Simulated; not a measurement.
**Gold, fcc: HSE06 at the PBE geometry**

Aim: see what exact exchange does to the levels, and what it costs. Spin polarisation is left out. The cell comes from an earlier PBE relaxation. Exact exchange is dear, so the k-mesh is coarse, and PBE is run on the same mesh for comparison.

Method: DFT, plane waves (420 eV) with PBE-made PAW files, scalar-relativistic; functionals as named at each step.

## Step 1: The starting structure

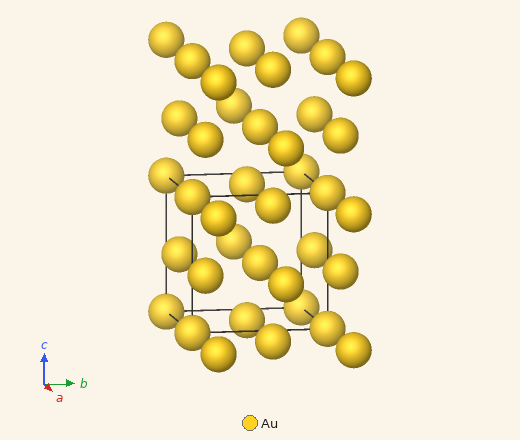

The structure, seen slightly off an axis (gold amber). 2×1×2 conventional cells are drawn; the run uses a primitive one. Any atoms on the faces are drawn again on the opposite ones.

As a file:

```
CELL_PARAMETERS angstrom
0.00000 2.07826 2.07826
2.07826 0.00000 2.07826
2.07826 2.07826 0.00000
ATOMIC_POSITIONS crystal
Au 0.00000 0.00000 0.00000
```

## Step 2: PBE on the coarse mesh

The run with PBE.

Input file input.yaml:

```yaml
crystal:
  lattice:
    - [0.0, 2.0782552709, 2.0782552709]
    - [2.0782552709, 0.0, 2.0782552709]
    - [2.0782552709, 2.0782552709, 0.0]
  atoms:
    - { symbol: Au, position: [0.0, 0.0, 0.0] }
hamiltonian:
  xc: pbe
  pseudopotentials:
    kind: paw
    paw:
      Au: "pseudopotentials/Au.paw"
basis:
  ecutwfc: 420
  fft_grid_basis: typed
kpoints:
  mp_grid: { grid: [7, 7, 7], shift: [0, 0, 0] }
magnetization:
  spin_polarized: false
scf:
  occupations: { method: fermi_dirac, width: 0.1 }
```

Log, cut to the lines that bear on the results:

```text
Warning: RAYON_NUM_THREADS=4 ignored (pool sized by the plan → 4); use --threads N
[...]
Pseudopotentials: kind: paw
Pseudopotential: Au, paw, valence charge 19, recommended cutoff 420 eV (normal), <dir>
Functional definition: PBE
[...]
Crystal: 1 atoms, lattice volume = 17.953 Å³
Basis set: ecut = 420 eV, 339 PW (Γ)
Bands: 14, of which v1, the nominal top of the filled ones, is band 10 counted from 1 (9 counted from 0)
Symmetry: 48 space group operations
Space group: Fm-3m (ITA 225), of the structure as read, at distance tolerance 2.6e-5 Å
k-points: 20 of 343
[...]
SCF iter   1: F=—  HF=-13149.380833 eV  |F-HF|=—  |Δ(HF+E_count)|=         —  Δρ=1.61e-3  dr2=1.64e-4  ethr=1.77e-3  ⟨swp⟩=4.7  Hψ=1388  notcnv=0
[...]
SCF iter   6: F=-13149.381294 eV  HF=-13149.381294 eV  |F-HF|=1.09e-11  |Δ(HF+E_count)|=  4.58e-10  Δρ=9.65e-7  dr2=3.10e-11  ethr=1.58e-12  ⟨swp⟩=1.0  Hψ=799  notcnv=0
[...]
SCF converged after 6 iterations
Free energy (F): -13149.381294 eV
[...]
E sigma→0 (E₀):  -13149.379684 eV
Entropy (-TS):   -0.003220 eV (-3.220 meV/atom)
Fermi energy:    18.976713 eV
[...]
```

It took 0.21 s on 4 threads of an x86-64 CPU, shared host; peak memory 0.31 GiB.

## Step 3: HSE06 on the coarse mesh

The run with HSE06.

Edit input.yaml of step 2 so:

```diff
@@ -8,3 +8,3 @@
 hamiltonian:
-  xc: pbe
+  xc: hse06
   pseudopotentials:
```

Log, cut to the lines that bear on the results:

```text
Warning: RAYON_NUM_THREADS=4 ignored (pool sized by the plan → 4); use --threads N
[...]
Pseudopotentials: kind: paw
Pseudopotential: Au, paw, valence charge 19, recommended cutoff 420 eV (normal), <dir>
Functional definition: HSE06
[...]
Crystal: 1 atoms, lattice volume = 17.953 Å³
Basis set: ecut = 420 eV, 339 PW (Γ)
Bands: 14, of which v1, the nominal top of the filled ones, is band 10 counted from 1 (9 counted from 0)
Symmetry: 48 space group operations
Space group: Fm-3m (ITA 225), of the structure as read, at distance tolerance 2.6e-5 Å
k-points: 20 of 343
[...]
SCF iter   1: F=—  HF=-13149.383734 eV  |F-HF|=—  |Δ(HF+E_count)|=         —  Δρ=4.52e-3  dr2=2.59e-3  ethr=1.77e-3  ⟨swp⟩=7.7  Hψ=1212  notcnv=0
[...]
Frozen-core exchange: fock
[...]
SCF 2 stopped early in 6 iterations: F = -13152.322269 eV  dr2 = 1.18e-7
hybrid outer 1: dexx = +5.005e-3 eV, tail = 2.29e-5 eV
[...]
Frozen-core exchange: fock
[...]
hybrid outer 2: dexx = +2.512e-7 eV, tail = 1.28e-7 eV, Δε = 3.23e-3 eV (about 2.55e-4 eV left of the loop's levels)
hybrid SCF converged: 2 outer / 8 inner (+5 warm-up), last move |dexx| = 2.51e-7 eV, tail = 1.28e-7 eV
Stability not checked: this state was not tested for a lower state beside it, because the functional holds exact exchange (a hybrid, or Hartree-Fock), whose exchange loop this test does not read (fock_operator; see scf.lower_state_search)
Free energy (F): -13152.322408 eV
Frozen-core exchange: fock
[...]
E sigma→0 (E₀):  -13152.321189 eV
Entropy (-TS):   -0.002438 eV (-2.438 meV/atom)
Fermi energy:    18.804390 eV
[...]
--- Band table (eV; the first three rows and the last of 20) ---
  k-point 0: bands = ["-90.8435", "-40.9514", "-40.9514", "-40.9514", "8.7232", "13.4648", "13.4648", "13.4648", "14.9132", "14.9132", "34.3785", "38.3006"]
[...]
  guard bands above this table: 2 of the run's 14 bands. The solve was not asked for them (output.publish_guard_bands: true or output.eigenvalues: true publishes all)
```

Run time: 3.2 s. Hardware: 4 threads of an x86-64 CPU, shared host; peak memory 0.78 GiB.

## Step 4: Side by side

| functional | gap on the mesh | Fermi energy (eV) | SCF cycles | exchange loops | CPU time |
| --- | --- | --- | --- | --- | --- |
| PBE | none (levels filled in part) | 18.977 | 6 | - | 0.44 s |
| HSE06 | none (levels filled in part) | 18.804 | 13 | 2 | 8.3 s |

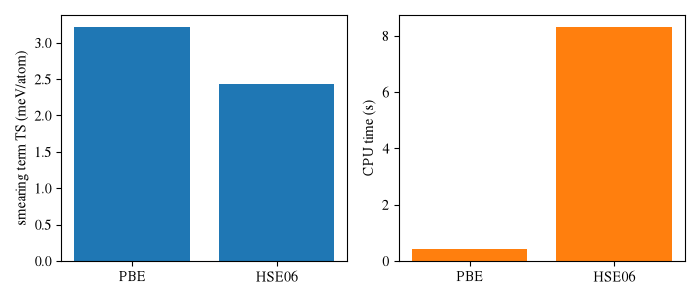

Smearing term and CPU time by functional.

## Step 5: What came out

| quantity | value |
| --- | --- |
| PBE: gap | none (levels filled in part) |
| HSE06: gap | none (levels filled in part) |
| HSE06: SCF cycles, exchange loops | 13, 2 |
| HSE06: CPU time over that of PBE | 19 |

What this shows: Both PBE and HSE06 leave levels filled in part. The hybrid took 19 times as much CPU time as PBE on the same settings. The exchange operator of HSE06 was renewed in 2 outer loops. The cell taken over is 6 % larger than the measured one (16.96 Å³/atom, COD). Absolute energies differ from functional to functional, by eV per atom at times, and say nothing by themselves.
